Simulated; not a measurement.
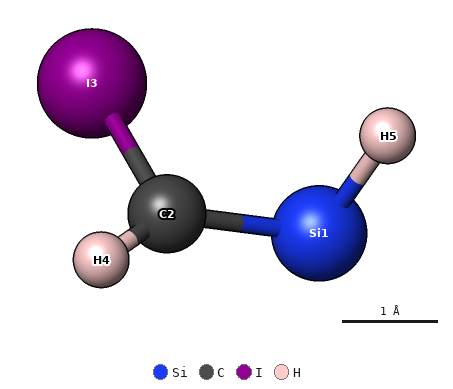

The input geometry (ball-and-stick view, seen at a tilt; atoms are numbered from 1 in the order of the input). Bond lengths as drawn: C–H 1.09 Å, C–I 2.04 Å, C–Si 1.79 Å and H–Si 1.51 Å.

# Single-point calculation, with input and output: CH₂ISi (charge +1)

- system: CH₂ISi, charge +1
- method: RKS PBE0-D4/def2-TZVPP

The geometry comes from this level: PBE0-D4/def2-TZVP.

## Output
```
Functional definition: PBE0
  name "PBE0"
  cite "Adamo & Barone, J. Chem. Phys. 110, 6158 (1999) doi:10.1063/1.478522"
  cite "Perdew, Burke & Ernzerhof, Phys. Rev. Lett. 77, 3865 (1996) doi:10.1103/PhysRevLett.77.3865"
  parent pbe
  parameter a = 0.25
  parameter kappa = 0.804
  parameter beta = 0.06672455060314922
  exchange = (1 - a)*pbe_x(kappa = kappa, mu = beta*pi^2/3) + a*exact_x
  correlation = pbe_c(beta = beta)
1007 factors; their error is unknown
mean field evaluation 1: about -17014.4688 eV, gradient 8.4e1 eV
mean field evaluation 2: about -16916.3749 eV, gradient 1.7e2 eV
mean field evaluation 4: about -17032.2589 eV, gradient 1.9e1 eV
mean field evaluation 8: about -17033.3569 eV, gradient 3.8e-1 eV
mean field evaluation 16: about -17033.6456 eV, gradient 7.9e-4 eV
mean field -17033.64555095 eV, -625.9749281779 hartree, gradient 4.8e-5 eV, S^2 0.000000; 0 other end points of the search recorded, 0 dependent functions left out
reference -17033.64557814 eV, -625.9749291770 hartree; 23, 23 occupied and 128, 128 virtual orbitals, 1007 factors
Total energy: -17033.75151372 eV, -625.9788222377 hartree
```

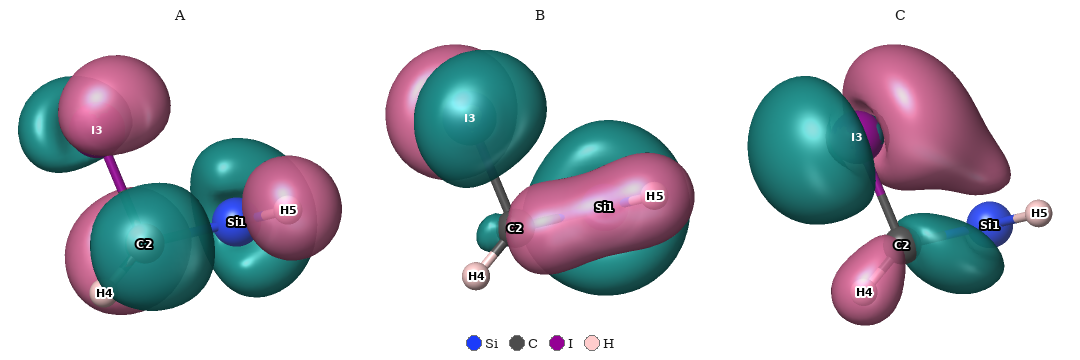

Three frontier orbitals at ±0.1 Å⁻³ᐟ² (teal and pink are the two phases). C is the HOMO−1 (−13.77 eV). B is the HOMO (−12.70 eV). It lies mainly on Si1 (45 %), I3 (35 %) and C2 (10 %). A is the LUMO (−9.41 eV). By Hirshfeld shares it lies mainly on C2 (40 %), Si1 (25 %), I3 (20 %) and H5 (10 %). The HOMO–LUMO gap is 3.29 eV between the orbital energies.

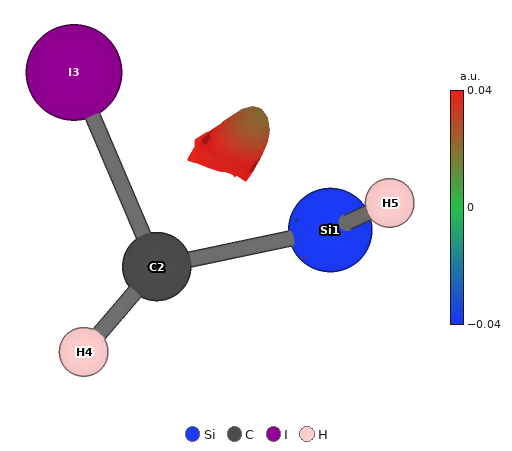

Non-covalent interaction (NCI) plot: the surface where the reduced density gradient is 0.4, for densities under 0.05 a.u., coloured by sign(λ₂)ρ; seen face on. Between Si1 on one side and I3 on the other: a weak, van der Waals-like contact (green).

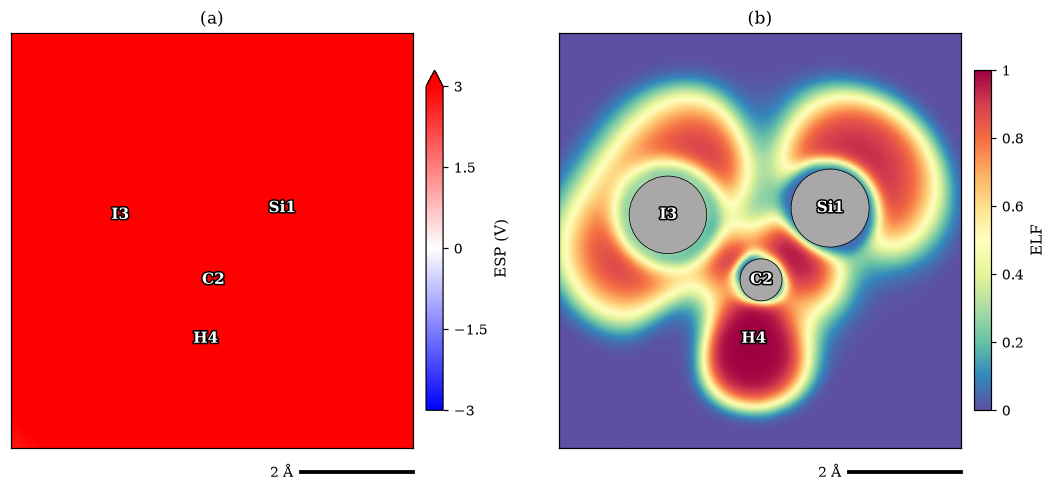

(a) electrostatic potential; (b) ELF on the plane of atoms Si1, C2 and I3. Grey discs, where drawn, cover atomic cores. C–Si (1.79 Å): the ELF peaks at about 0.95 between the atoms, which marks a shared electron pair. C–I (2.04 Å): the ELF peaks at about 0.85 between the atoms. C–H (1.09 Å): the ELF climbs to about 1 towards the hydrogen, as it does in any bond to H; a covalent bond by its length. The potential has no marked negative region in this plane.

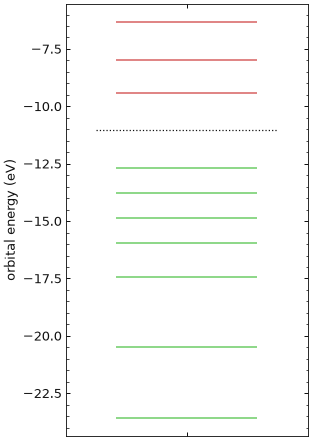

Orbital energies near the frontier; the dotted line parts filled from empty levels, and levels within 0.02 eV of each other stand side by side. Highest filled −12.70 eV, lowest empty −9.41 eV, 3.29 eV apart.

This output came from the following input.

## Input
```yaml
crystal:
  periodic: [false, false, false]
  atoms:
    - {symbol: Si, position_ang: [-0.337879, -1.035611, 0.806983]}
    - {symbol: C, position_ang: [-0.253837, 0.318133, -0.356008]}
    - {symbol: I, position_ang: [1.677201, 0.095258, -0.964435]}
    - {symbol: H, position_ang: [-0.882192, 0.978198, -0.951319]}
    - {symbol: H, position_ang: [0.020783, -0.233378, 2.030915]}
basis:
  gaussian: {orbitals: def2-TZVPP}
total_charge: 1
hamiltonian: {xc: pbe0, dispersion: d4}
output: {orbitals: {seedname: orbitals}}
```

Launch command:
```bash
dft run in.yaml --threads 2 --pin off --events-out ev --progress --plain --max-ram 4352MiB
```

## Key numbers

| quantity | value |
| --- | --- |
| outcome | converged |
| total energy | −17033.7515 eV |
| mean-field energy | −17033.6456 eV |
| dispersion energy | −0.1059 eV |
| SCF solution under orbital rotations | stable |
| HOMO | −12.70 eV |
| LUMO | −9.41 eV |
| hardware | 2 threads of Arm Neoverse V1, 23 GiB of memory available, shared host |
| wall time | 2.2 s (CPU time 4.1 s) |
| peak memory | 0.29 GiB |
